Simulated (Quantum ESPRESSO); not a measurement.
# S L₃ ELNES/XANES of CdS (Fm-3m) from DFT, part 3 of 3

What does one-electron theory with a core hole give for the S L₃ edge of CdS (Fm-3m)?

Quantum ESPRESSO 7.5; X-ray absorption near-edge structure, plane-wave PAW LDA, one-electron final states by a Lanczos continued fraction.

So far. Step 8 (Spectrum with XCH, S atom 2): Main maxima below 24 eV (height): 1.9 eV (1.54), 14.8 eV (1.48), 17.4 eV (1.56), 19.0 eV (1.45), 19.9 eV (1.62) and 22.8 eV (1.55).  Step 8 (Spectrum with XCH, S atom 2): The total-energy difference is 162.14 eV. Two terms are added: -0.99 eV, since the hole is spin-paired here and a spin-polarised one costs that much less in the free atom (computed apart); −0.39 eV, a third of the tabulated L₂–L₃ splitting, since the scalar-relativistic hole is their mean.

**9. Another broadening**

The final state's lifetime shortens with energy, so measured features broaden above the edge; the saved Lanczos coefficients are redrawn with a width that grows.

xspectra_plot.in reads:

```
&input_xspectra
   calculation='xanes_dipole', edge='L3'
   prefix='x', outdir='tmp', xiabs=2, xe0=9.0958
   xonly_plot=.true., x_save_file='xanes.sav'
   xniter=3000, xcheck_conv=20, xerror=0.005
   xcoordcrys=.false., xepsilon(1)=1, xepsilon(2)=0, xepsilon(3)=0
/
&plot
   xnepoint=413, xemin=-10, xemax=45, terminator=.true., cut_occ_states=.true.
   gamma_mode='variable', gamma_energy(1)=4, gamma_energy(2)=25, gamma_value(1)=0.3, gamma_value(2)=2.5
/
&pseudos
   filecore='../S.wfc'
/
&cut_occ
   cut_desmooth=0.1, cut_stepl=0.05, cut_stepu=0.05, cut_ierror=1e-5
/
6 6 6 0 0 0
```

Started as:

```
OMP_NUM_THREADS=1 xspectra.x -in xspectra_plot.in > xspectra_plot.out
```

The log of the run:

```text
     [... banner and references ...]
Reading input_file
     -------------------------------------------------------------------------

     calculation: xanes_dipole

     xonly_plot: TRUE
        => only the spectrum plot

     main plot parameters:
        cut_occ_states: TRUE
        gamma_mode:  variable
        -> first, constant up to point ( 4.00, 0.30) [eV]
        -> then, linear up to point (25.00, 2.50) [eV]
        -> finally, constant up to xemax
        xemin [eV]: -10.00
        xemax [eV]:  45.00
        xnepoint:  413
[...]
xemin [eV]: -10.00
        xemax [eV]:  45.00
        xnepoint:  413
        energy-dependent broadening parameter:
         -> first, constant up to point ( 4.00, 0.30) [eV]
         -> then, linear up to point (25.00, 2.50) [eV]
         -> finally, constant up to xemax
        Core level energy [eV]:  -162.5
         (from electron binding energy of neutral atoms in X-ray data booklet)

     Cross-section successfully written in xanes.dat

     -------------------------------------------------------------------------
                                END JOB XSpectra
     -------------------------------------------------------------------------
[key lines of the parts left out:]
Fermi level [eV]:   9.2505
```

Wall time 6.7 s (1 MPI rank of Intel Xeon 6975P-C (Granite Rapids), shared host); peak memory 0.07 GiB.

With a Lorentzian half width 0.3 eV up to 4 eV, rising linearly to 2.5 eV at 25 eV, the maxima are 0.5 eV (0.91), 2.0 eV (1.76), 2.5 eV (1.35), 3.5 eV (0.74) and 5.8 eV (0.96).

**10. Another broadening**

The saved Lanczos coefficients are redrawn with another constant width, to see how the features depend on it.

xspectra_plot.in: that of step 9 with these lines changed.

```diff
@@ -9,3 +9,3 @@
    xnepoint=413, xemin=-10, xemax=45, terminator=.true., cut_occ_states=.true.
-   gamma_mode='variable', gamma_energy(1)=4, gamma_energy(2)=25, gamma_value(1)=0.3, gamma_value(2)=2.5
+   xgamma=0.25
 /
```

The log of the run:

```text
     [... banner and references ...]
Reading input_file
     -------------------------------------------------------------------------

     calculation: xanes_dipole

     xonly_plot: TRUE
        => only the spectrum plot

     main plot parameters:
        cut_occ_states: TRUE
        gamma_mode:  constant
        -> using xgamma [eV]:  0.25
        xemin [eV]: -10.00
        xemax [eV]:  45.00
        xnepoint:  413
        xe0 [eV]:   9.095800 (energy zero read in input file)

     WARNING: variable ef_r is obsolete

[...]
Using the following parameters:
        xe0 [eV]:    9.0958
        the occupied states are elimintate from the spectrum
        xemin [eV]: -10.00
        xemax [eV]:  45.00
        xnepoint:  413
        constant broadening parameter [eV]:    0.250
        Core level energy [eV]:  -162.5
         (from electron binding energy of neutral atoms in X-ray data booklet)

     Cross-section successfully written in xanes.dat

     -------------------------------------------------------------------------
                                END JOB XSpectra
     -------------------------------------------------------------------------
[key lines of the parts left out:]
Fermi level [eV]:   9.2505
```

The job ended after 6.7 s (1 MPI rank; peak memory 0.07 GiB).

With a Lorentzian half width 0.25 eV, the maxima are 0.5 eV (0.92), 1.5 eV (1.56), 2.0 eV (1.83), 14.7 eV (1.61), 17.4 eV (1.65), 19.9 eV (1.83) and 22.8 eV (1.65).

**11. Spectrum with XCH, other settings, S atom 2**

A test of how far the spectrum depends on this setting.

Changed against the first core-hole run: Lanczos tolerance from 0.005 to 0.1.

xspectra.in reads:

```
&input_xspectra
   calculation='xanes_dipole', edge='L3'
   prefix='x', outdir='tmp', xiabs=2, xe0=9.0958
   xonly_plot=.false., x_save_file='xanes.sav'
   xniter=3000, xcheck_conv=20, xerror=0.1
   xcoordcrys=.false., xepsilon(1)=1, xepsilon(2)=0, xepsilon(3)=0
/
&plot
   xnepoint=413, xemin=-10, xemax=45, terminator=.true., cut_occ_states=.true.
   xgamma=0.4
/
&pseudos
   filecore='../S.wfc'
/
&cut_occ
   cut_desmooth=0.1, cut_stepl=0.05, cut_stepu=0.05, cut_ierror=1e-5
/
4 4 4 0 0 0
```

Started as:

```
OMP_NUM_THREADS=1 mpirun --oversubscribe --bind-to none -np 4 xspectra.x -nk 4 -in xspectra.in > xspectra.out
```

The log of the run:

```text
     [... banner and references ...]
Reading input_file

     calculation: xanes_dipole

     xepsilon  [cartesian coordinates]:   1.000000   0.000000   0.000000

     xonly_plot: FALSE
        => complete calculation: Lanczos + spectrum plot

     filecore (core-wavefunction file): ../S.wfc

     main plot parameters:
        cut_occ_states: TRUE
        gamma_mode:  constant
        -> using xgamma [eV]:  0.40
        xemin [eV]: -10.00
        xemax [eV]:  45.00
        xnepoint:  413
        xe0 [eV]:   9.095800 (energy zero read in input file)

[...]
Results of STEP 1 successfully written in x_save_file
     x_save_file name:
     ->  xanes.sav
     x_save_file version:  2

     ... End STEP 1 ...

     ... Begin STEP 2 ...

     The spectrum is calculated using the following parameters:
        xe0 [eV]:    9.0958
        the occupied states are elimintate from the spectrum
        xemin [eV]: -10.00
        xemax [eV]:  45.00
        xnepoint:  413
        constant broadening parameter [eV]:    0.400
        Core level energy [eV]:  -162.5
         (from electron binding energy of neutral atoms in X-ray data booklet)

     Cross-section successfully written in xanes.dat

     ... End STEP 2 ...

                                END JOB XSpectra
```

The job ended after 23 s (4 MPI ranks; peak memory 0.3 GiB; 90 s of CPU time).

These settings depart from the first run's and aren't meant as converged.

This run also has another mesh (4×4×4 against 6×6×6), so the 12 % r.m.s. difference can't be laid on the changed setting alone. The highest intensity below 16 eV goes from 1.9 eV (1.54) to 2.1 eV (1.48).

```csv
E (eV),first run,this run
-2.0,0.06,0.06
-0.5,0.20,0.21
1.0,0.92,1.09
2.5,1.23,1.30
4.0,0.58,0.60
5.5,0.93,0.91
7.0,0.51,0.63
8.5,0.62,0.59
10.0,0.88,0.79
11.5,0.79,0.80
13.0,1.04,1.06
14.5,1.37,1.20
16.0,1.09,1.32
17.5,1.55,1.36
19.0,1.45,1.45
20.5,1.15,1.34
22.0,1.31,1.30
23.5,1.44,1.33
25.0,1.60,1.81
26.5,1.97,1.81
28.0,1.94,1.79
29.5,1.93,1.67
31.0,1.42,1.73
```

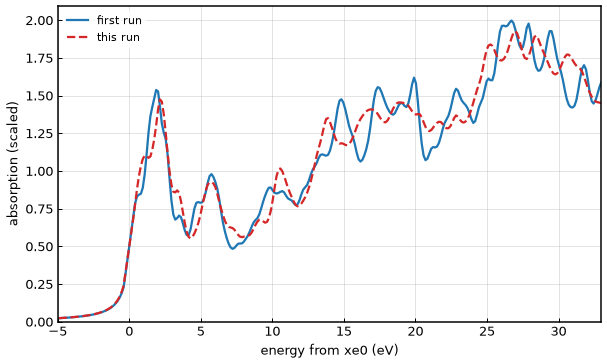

This run beside the first core-hole run.

**12. Supercell with XCH, S atom 2**

This attempt departs from the first core-hole run: occupations to [fd, 0.1].

scf.in reads:

```
&control
   calculation='scf', prefix='x', pseudo_dir='../pp', outdir='tmp', tprnfor=.true.
/
&system
   ibrav=0, nat=8, ntyp=3, nbnd=45
   ecutwfc=43, ecutrho=560
   occupations='smearing', smearing='fd', degauss=0.1
/
&electrons
   conv_thr=8.0e-08, electron_maxstep=120
   mixing_beta=0.5
/
ATOMIC_SPECIES
Cd 1.0 Cd.lda-n-kjpaw.UPF
S0 1.0 S.lda-n-kjpaw-2pch.UPF
S 1.0 S.lda-n-kjpaw.UPF
CELL_PARAMETERS angstrom
  0.00000000 0.00000000 5.50648800
  5.50648800 0.00000000 0.00000000
  0.00000000 5.50648800 0.00000000
ATOMIC_POSITIONS crystal
Cd   0.00000000 0.00000000 0.00000000
Cd   0.00000000 0.50000000 0.50000000
Cd   0.50000000 0.50000000 0.00000000
Cd   0.50000000 0.00000000 0.50000000
S0   0.50000000 0.50000000 0.50000000
S    0.50000000 0.00000000 0.00000000
S    0.00000000 0.00000000 0.50000000
S    0.00000000 0.50000000 0.00000000
K_POINTS automatic
5 5 5 0 0 0
```

Started as:

```
OMP_NUM_THREADS=1 mpirun --oversubscribe --bind-to none -np 4 pw.x -nk 4 -in scf.in > scf.out
```

The log of the run:

```text
     [... banner and references ...]
[banner, memory and clock lines left out]
using ibrav=0 with symmetry is DISCOURAGED, use correct ibrav instead

     G-vector sticks info

     bravais-lattice index     =            0
     lattice parameter (alat)  =      10.4058  a.u.
     unit-cell volume          =    1126.7322 (a.u.)^3
     number of atoms/cell      =            8
     number of atomic types    =            3
[...]
atom    1 type  1   force =     0.00000000    0.00000000    0.00000000
     atom    2 type  1   force =     0.00000000    0.00000000    0.00000000
     atom    3 type  1   force =     0.00000000    0.00000000    0.00000000
[...]
atom    7 type  3   force =     0.00000000    0.00000000    0.00000000
     atom    8 type  3   force =     0.00000000    0.00000000    0.00000000

     Total force =     0.000000     Total SCF correction =     0.000000

     XML data file, charge density, pseudopotentials, collected wavefunctions
[key lines of the parts left out:]
!    total energy              =   -1748.24926771 Ry
the Fermi energy is     8.9603 ev
convergence has been achieved in  10 iterations
```

The job ended after 28 s (4 MPI ranks; peak memory 0.36 GiB).

The run finished. A setting was moved off its sound value on purpose, so it serves as a test and not as the result.

The fault put into the input: the smearing is far too wide.

**13. Spectrum with XCH, S atom 2**

This attempt departs from the first core-hole run: occupations to [fd, 0.1].

xspectra.in: that of step 11 with these lines changed.

```diff
@@ -2,5 +2,5 @@
    calculation='xanes_dipole', edge='L3'
-   prefix='x', outdir='tmp', xiabs=2, xe0=9.0958
+   prefix='x', outdir='tmp', xiabs=2, xe0=8.9603
    xonly_plot=.false., x_save_file='xanes.sav'
-   xniter=3000, xcheck_conv=20, xerror=0.1
+   xniter=3000, xcheck_conv=20, xerror=0.005
    xcoordcrys=.false., xepsilon(1)=1, xepsilon(2)=0, xepsilon(3)=0
```

Started as:

```
OMP_NUM_THREADS=1 mpirun --oversubscribe --bind-to none -np 4 xspectra.x -nk 4 -in xspectra.in > xspectra.out
```

The log of the run:

```text
     [... banner and references ...]
Reading input_file

     calculation: xanes_dipole

     xepsilon  [cartesian coordinates]:   1.000000   0.000000   0.000000

     xonly_plot: FALSE
        => complete calculation: Lanczos + spectrum plot

     filecore (core-wavefunction file): ../S.wfc

     main plot parameters:
        cut_occ_states: TRUE
        gamma_mode:  constant
        -> using xgamma [eV]:  0.40
        xemin [eV]: -10.00
        xemax [eV]:  45.00
        xnepoint:  413
        xe0 [eV]:   8.960300 (energy zero read in input file)

[...]
Results of STEP 1 successfully written in x_save_file
     x_save_file name:
     ->  xanes.sav
     x_save_file version:  2

     ... End STEP 1 ...

     ... Begin STEP 2 ...

     The spectrum is calculated using the following parameters:
        xe0 [eV]:    8.9603
        the occupied states are elimintate from the spectrum
        xemin [eV]: -10.00
        xemax [eV]:  45.00
        xnepoint:  413
        constant broadening parameter [eV]:    0.400
        Core level energy [eV]:  -162.5
         (from electron binding energy of neutral atoms in X-ray data booklet)

     Cross-section successfully written in xanes.dat

     ... End STEP 2 ...

                                END JOB XSpectra
```

The job ended after 60 s (4 MPI ranks; peak memory 0.3 GiB).

The run finished. A setting was moved off its sound value on purpose, so it serves as a test and not as the result.

The fault put into the input: the smearing is far too wide.

This run also has another mesh (4×4×4 against 6×6×6), so the 9 % r.m.s. difference can't be laid on the changed setting alone. The highest intensity below 16 eV goes from 1.9 eV (1.54) to 2.1 eV (1.60).

```csv
E (eV),first run,this run
-2.0,0.06,0.06
-0.5,0.20,0.22
1.0,0.92,1.07
2.5,1.23,1.29
4.0,0.58,0.56
5.5,0.93,0.93
7.0,0.51,0.50
8.5,0.62,0.58
10.0,0.88,0.76
11.5,0.79,0.71
13.0,1.04,1.31
14.5,1.37,1.16
16.0,1.09,1.15
17.5,1.55,1.41
19.0,1.45,1.65
20.5,1.15,1.19
22.0,1.31,1.29
23.5,1.44,1.43
25.0,1.60,1.64
26.5,1.97,2.03
28.0,1.94,1.68
29.5,1.93,1.57
31.0,1.42,2.13
```

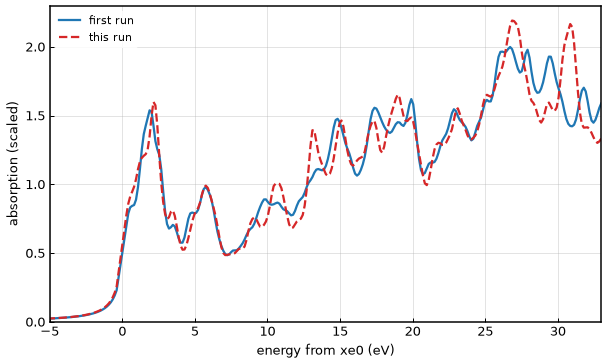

This run beside the first core-hole run.

**14. With and without the hole**

Both curves are counted from their own zero, so only the shift of weight within the empty states shows.

```csv
E (eV),no hole,XCH
-2.0,0.05,0.06
-1.0,0.08,0.12
0.0,0.24,0.50
1.0,0.62,0.92
2.0,0.99,1.53
3.0,1.51,0.77
4.0,0.97,0.58
5.0,0.68,0.79
6.0,0.87,0.93
7.0,1.03,0.51
8.0,0.65,0.53
9.0,0.46,0.70
10.0,0.65,0.88
11.0,0.92,0.83
12.0,0.92,0.84
13.0,0.89,1.04
14.0,1.01,1.13
15.0,1.22,1.44
16.0,1.54,1.09
17.0,1.28,1.40
18.0,1.27,1.43
19.0,1.83,1.45
20.0,1.22,1.59
21.0,1.67,1.12
22.0,1.24,1.31
23.0,1.25,1.53
24.0,1.58,1.33
25.0,1.49,1.60
26.0,1.46,1.95
27.0,1.91,1.93
28.0,2.17,1.94
29.0,2.00,1.75
30.0,2.05,1.71
31.0,1.59,1.42
32.0,1.60,1.63
```

With each curve scaled to its own mean, the area from −2 to 6 eV with the hole is 5.9 against 5.6, and the centre of weight from −1 to 20 eV moves by -0.1 eV (first and strongest maxima below 20 eV: 3.5 eV (1.61), 15.8 eV (1.59) and 19.0 eV (1.84) without the hole, 1.9 eV (1.54), 17.4 eV (1.56) and 19.9 eV (1.62) with it); the shape changes all the same, by 29 % r.m.s.

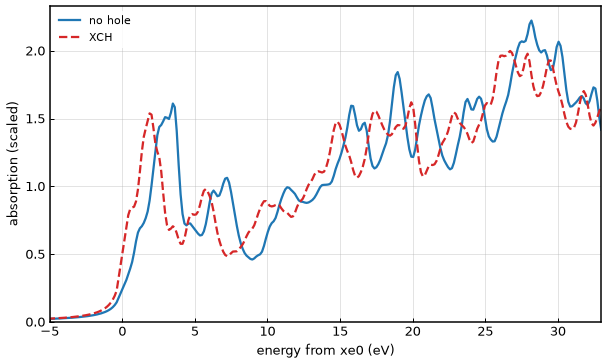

The S L₃ edge with and without the core hole, each from its own zero; the highest intensity below 16 eV lies at 1.9 eV with the hole.

**15. Results**

```yaml
absorber_and_edge: S L₃, atom 2 of the ground-state input (counted from 1)
surroundings: 6 Cd at 2.75 Å (octahedral, site symmetry m-3m)
highest_intensity_below_16_ev: 1.9 eV above the zero, height 1.54
photon_energy_of_the_zero_with_the_added_terms: 160.8 eV (raw 162.1 eV; uncertain by a few eV)
```

The S L₃ edge of atom 2, with 6 Cd at 2.75 Å (octahedral, site symmetry m-3m), has its highest intensity of the first 16 eV at 1.9 eV above the zero, near 163 eV in photon energy (uncertain by a few eV), 1.5 times the mean level of the first 20 eV (Lorentzian half width 0.4 eV). With each curve scaled to its own mean, the area from −2 to 6 eV with the hole is 5.9 against 5.6, and the centre of weight from −1 to 20 eV moves by -0.1 eV (first and strongest maxima below 20 eV: 3.5 eV (1.61), 15.8 eV (1.59) and 19.0 eV (1.84) without the hole, 1.9 eV (1.54), 17.4 eV (1.56) and 19.9 eV (1.62) with it); the shape changes all the same, by 29 % r.m.s. Only the L₃ part is meant: spin–orbit coupling of the core level isn't computed and the L₂ copy isn't added. The holes are only 5.5 Å apart, so the shape is probably not converged with cell size; no larger cell was run here. Lifetime broadening is put in by hand, and intensities beyond about 20 eV depend on it and on the partial waves. The structure is a computed Materials Project entry and may be a hypothetical form.

[Banner, clock and machine lines of the logs are left out without a mark of their own.]

[Logs are printed without paths, hosts, clocks, repeated set-up lines and the standing remarks that a program may print on its own settings, such as how far it seeks lower states.]

[Hosts, paths, dates, database ids (printed as entryN), source tags and the programs' standing remarks are cut or masked in the printed files.]

[Lists of maxima count a maximum above −3 eV only where it reaches 4 % of the highest in the window and stands out from its surroundings by 2 % of it (1.5 % where it reaches 55 %); shoulders and weaker maxima are passed over, and of the rest the first, up to two pre-edge ones and the few strongest are named.]
